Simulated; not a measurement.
# InSb: single-point calculation

InSb (Pm, 2 atoms in the cell), computed with DFT LDA, scalar-relativistic, plane waves, PAW, PAW set soft_1, no spin polarisation.

The structure derives from a Materials Project entry. Figures and captions count atoms from 1; the log counts them from 0 in places.

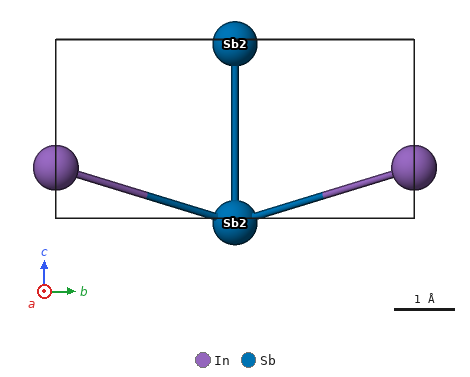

Figure 1. The structure (ball-and-stick view of the cell of the calculation, along the a axis; atoms are numbered from 1 in the order of the input).

## Key numbers

- outcome: converged
- space group (tolerance 0.01 Å): Pm (6)
- electrons treated: 28
- free energy: −11792.8843 eV
- Fermi energy: 10.271 eV
- gap on the k-point mesh: none (metallic)
- pressure: −0.71 GPa
- largest force (length of the vector): 0.129 eV/Å
- hardware: 2 threads of Arm Neoverse N1, 98 GiB of memory available, shared host
- wall time: 72 s (CPU time 2.4 min)
- peak memory: 0.7 GiB

## Notes

The program warns: the PAW datasets were made with another functional.

## Input file
```yaml
crystal:
  lattice:
    - [3.0066070042, 0.0, 0.0]
    - [0.0, 6.030502012, 0.0]
    - [0.0, 0.0, 3.0099435316]
  atoms:
    - { symbol: In, position: [-0.2328205845, 0.0, 0.2829081295] }
    - { symbol: Sb, position: [0.2195465988, 0.5, -0.0240679838] }
basis:
  ecutwfc: 420
kpoints:
  mp_grid: { grid: [14, 8, 14] }
hamiltonian:
  xc: lda
  pseudopotentials: { kind: paw, paw: { folder: soft_1 } }
scf:
  occupations: { method: gaussian, width: 0.15 }
output:
  forces: true
  stress: true
  eigenvalues: true
  write_density: true
  write_potential: true
  elf: true
  volumetric_format: npy
```

Command:
```bash
dft run input.yaml --threads 2 --pin off --max-ram 4096MiB --backend cpu --events-out ev --progress --plain --runs-dir out
```

## Output
```
Warning: [file] the record states the generating functional pbe (its physics header spells it `PBE`), which answers neither for hamiltonian.xc's functional nor for the lda family's — results may be inconsistent (PPs are generated against a specific XC)
Warning: [file] the record states the generating functional pbe (its physics header spells it `PBE`), which answers neither for hamiltonian.xc's functional nor for the lda family's — results may be inconsistent (PPs are generated against a specific XC)
Engine: dft, aarch64-unknown-linux-gnu
Pseudopotentials: kind: paw
Pseudopotential: In, paw, valence charge 13, recommended cutoff 420 eV (normal), [file]
Pseudopotential: Sb, paw, valence charge 15, recommended cutoff 420 eV (normal), [file]
Functional definition: SPW92
  exchange = slater_x
  correlation = pw_c
Crystal: 2 atoms, lattice volume = 54.574 Å³
Basis set: ecut = 420 eV, 1065 PW (Γ)
Bands: 18, of which v1, the nominal top of the filled ones, is band 14 counted from 1 (13 counted from 0)
Symmetry: 2 space group operations
Space group: Pm (ITA 6), of the structure as read, at distance tolerance 3.8e-5 Å
k-points: 500 of 1568 (time reversal used)
Non-local potential: In, projectors of the file, l = 0: 2, l = 1: 2, l = 2: 2, l = 3: 1
Non-local potential: Sb, projectors of the file, l = 0: 2, l = 1: 2, l = 2: 2, l = 3: 1
PAW form: soft (Blöchl's): semilocal exchange-correlation on the pseudo side does not see the compensation charge
PAW frozen core: In, regenerated for the run's functional, and the local potential with it (the file was generated under x = pbe(κ = 0.804, μ = 0.2195149727645171), c = pbe(β = 0.06672455060314922))
PAW frozen core: Sb, regenerated for the run's functional, and the local potential with it (the file was generated under x = pbe(κ = 0.804, μ = 0.2195149727645171), c = pbe(β = 0.06672455060314922))
PAW one-centre angular grid: In, 590 points (default); XC on 64 Gauss nodes
PAW one-centre angular grid: Sb, 590 points (default); XC on 64 Gauss nodes
Initial density: superposition of atomic densities (chi_scale 0.1, normalization cell, long waves kept (reshape's long-wave potential 0.04 eV rms))
Initial wavefunctions: pseudopotential atomic-orbital guess
Functional: x = slater, c = lda
SCF iter   1: F=—  HF=-11793.214742 eV  |F-HF|=—  |Δ(HF+E_count)|=         —  Δρ=2.33e-2  dr2=1.56e0  ethr=3.10e-3  ⟨swp⟩=5.8  Hψ=46354  notcnv=0
preconditioner: auto → Kerker (q_TF=auto, 2.441 Å⁻¹)  [metal: Δε(μ)=0.007 eV  Ē_g=14.134 eV  σ=0.150 eV  W_gap=0.03  n_scr=16 (ndim 8)  ℏωp=21.3 eV  f_vac=0.000  D(μ)=1.00/eV (n_scr^D=2)]
SCF iter   2: F=—  HF=-11793.002380 eV  |F-HF|=—  |Δ(HF+E_count)|=   2.12e-1  Δρ=1.37e-2  dr2=6.10e-1  ethr=3.10e-3  ⟨swp⟩=1.9  Hψ=14175  notcnv=0  defer=18
SCF iter   3: F=—  HF=-11792.883862 eV  |F-HF|=—  |Δ(HF+E_count)|=   1.19e-1  Δρ=2.25e-3  dr2=5.31e-3  ethr=2.18e-3  ⟨swp⟩=2.2  Hψ=11528  notcnv=0  defer=46
SCF iter   4: F=—  HF=-11792.884464 eV  |F-HF|=—  |Δ(HF+E_count)|=   6.01e-4  Δρ=1.19e-3  dr2=1.14e-3  ethr=1.90e-5  ⟨swp⟩=2.5  Hψ=17411  notcnv=0  defer=52
SCF iter   5: F=—  HF=-11792.884310 eV  |F-HF|=—  |Δ(HF+E_count)|=   1.53e-4  Δρ=2.65e-4  dr2=1.71e-4  ethr=4.08e-6  ⟨swp⟩=2.1  Hψ=10929  notcnv=0  defer=52
SCF iter   6: F=—  HF=-11792.884282 eV  |F-HF|=—  |Δ(HF+E_count)|=   2.86e-5  Δρ=4.85e-5  dr2=1.59e-6  ethr=6.10e-7  ⟨swp⟩=2.0  Hψ=10310  notcnv=0  defer=52
SCF iter   7: F=—  HF=-11792.884284 eV  |F-HF|=—  |Δ(HF+E_count)|=   1.87e-6  Δρ=1.30e-5  dr2=8.02e-8  ethr=3.57e-10  ⟨swp⟩=9.9  Hψ=75136  notcnv=0
SCF iter   8: F=-11792.884284 eV  HF=-11792.884284 eV  |F-HF|=7.75e-9  |Δ(HF+E_count)|=   1.02e-8  Δρ=4.26e-6  dr2=7.82e-9  ethr=2.86e-10  ⟨swp⟩=7.0  Hψ=59037  notcnv=0
SCF 1 converged in 8 iterations: F = -11792.884284 eV  dr2 = 7.82e-9
  greatest PAW one-centre occupation: 0.997 electrons in one spin orbital (limit 2), on the Sb atom at site 1 (counted from 0), in its partial waves of l = 2
SCF converged after 8 iterations
Free energy (F): -11792.884284 eV
Harris-Foulkes:  -11792.884284 eV  (|F-HF|=7.75e-9)
Internal energy: -11792.870779 eV  (E = F + TS)
E sigma→0 (E₀):  -11792.877531 eV
Entropy (-TS):   -0.013505 eV (-6.752 meV/atom)
Fermi energy:    10.270705 eV
--- Per-component energies (eV) ---
  E_band       = -183.718383
  E_kinetic    = 381.865165
  E_local      = -2545.625936  (includes V_loc(G=0)·N_el)
  E_nonlocal   = 723.311834
  E_hartree    = 1036.132737
  E_xc         = -242.228079
  E_vxc        = -183.654359  (∫ρ·V_xc dr)
  E_paw        = -8460.445610  (= ΣΔE_a)
  E_vpaw       = -631.883306  (= ΣTr[D̂ρ^β])
  E_aug_tail   = 0.000193  (compensation charges beyond the density's cutoff)
  E_ewald      = -2686.724427
  E_core_change = 0.843345  (= ΣΔE_core)
  E_smearing   = -0.013505  (= −TS)
  E_closure    = -0.000000  (closes the sum)
  Σ components = -11792.884284   (vs F -11792.884284, Δ=0.00e0)
--- Forces (eV/Å), atoms counted from 1 ---
  atom   1  In     0.04303375     0.00000000    -0.12158182
  atom   2  Sb    -0.04303498     0.00000000     0.12158439
  max |Σ_I F_I| component: 2.57e-6 eV/Å
--- Stress (GPa, compression-positive) ---
        1.098752       0.000000      -0.107852
        0.000000      -3.568287       0.000000
       -0.107852       0.000000       0.336968
  P = ⅓ Tr σ = -0.7109 GPa (-7.109 kbar)
--- Band table (eV; the first three rows and the last of 500) ---
  k-point 0: bands = ["-18.8208", "-18.6667", "-18.5765", "-18.5745", "-18.5720", "-4.6979", "-4.4282", "-4.0340", "-4.0264", "-3.9017", "-1.7752", "3.0837", "5.5180", "14.7012", "14.8059", "15.3274", "17.8638", "18.7493"]
  k-point 1: bands = ["-18.8133", "-18.6631", "-18.5775", "-18.5763", "-18.5754", "-4.6779", "-4.4144", "-4.0418", "-4.0326", "-3.9127", "-1.6919", "3.1647", "5.6101", "13.7177", "14.7879", "15.3707", "17.9432", "18.7885"]
  k-point 2: bands = ["-18.7939", "-18.6514", "-18.5861", "-18.5854", "-18.5754", "-4.6299", "-4.3680", "-4.0844", "-4.0292", "-3.9436", "-1.4429", "3.4097", "5.8829", "11.8376", "15.0415", "15.4279", "16.4264", "19.0752"]
  k-point 499: bands = ["-18.7145", "-18.6401", "-18.6342", "-18.5433", "-18.4856", "-4.4661", "-4.2870", "-4.2699", "-4.0039", "-3.6718", "4.5316", "7.2892", "7.4367", "9.7563", "10.2024", "10.5354", "12.2621", "12.4826"]
```

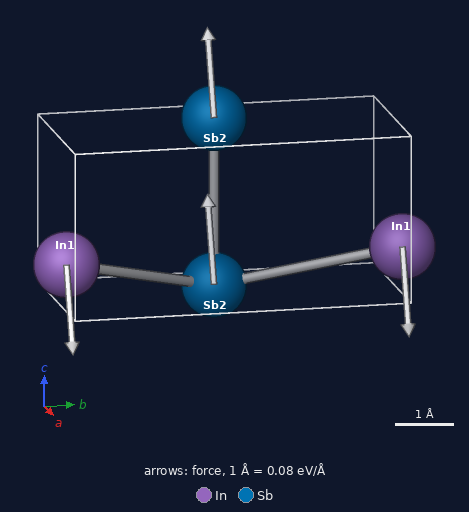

Figure 2. Forces on the atoms as white arrows (ball-and-stick view of the cell of the calculation, seen slightly off an axis; atoms are numbered from 1 in the order of the input). The largest act on Sb2 (0.13 eV/Å); In1 (0.13 eV/Å). The geometry is not a stationary point of this energy.

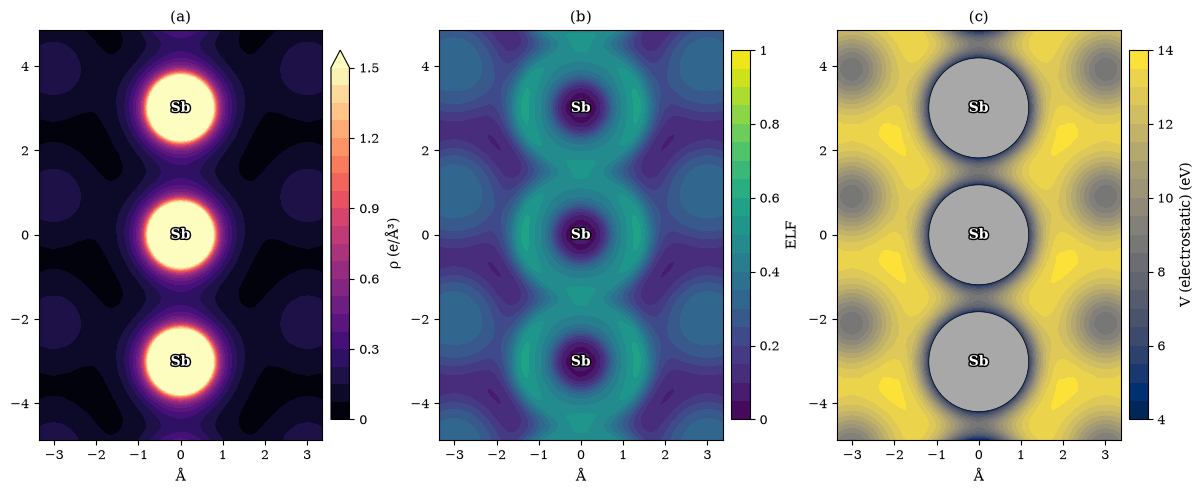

Figure 3. (a) valence pseudo-density; (b) ELF; (c) electrostatic potential (local pseudopotential plus Hartree) felt by an electron on the (100) plane of the conventional cell. Grey discs, where drawn, cover atomic cores. Sb–Sb (3.01 Å): ρ is about 0.28 e/Å³ halfway; the ELF is about 0.50 at the midpoint (metallic bonding. Away from the nuclei the density in this plane falls to 0.06 e/Å³ at its lowest. Outside the cores the potential energy rises away from the atoms and is highest about 2.1 Å from the nearest atoms; outside the discs it spans about 9 eV, and its zero is arbitrary. The fields are those of the smooth PAW valence density.

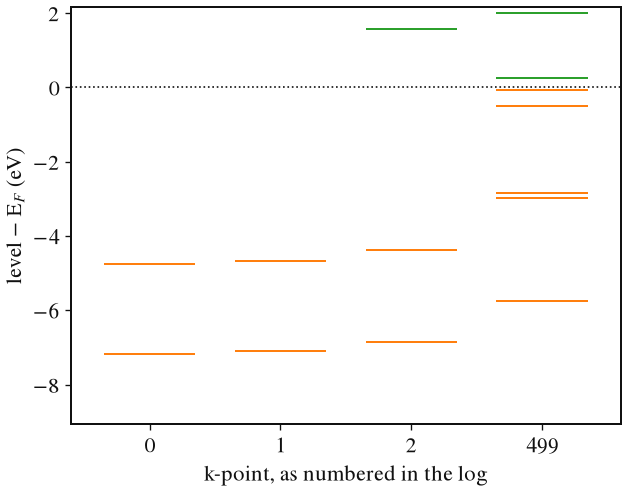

Figure 4. Kohn–Sham levels near the Fermi level (dotted) at the few k-points that the log prints; levels within 0.02 eV of each other stand side by side. The system is metallic on the full mesh.
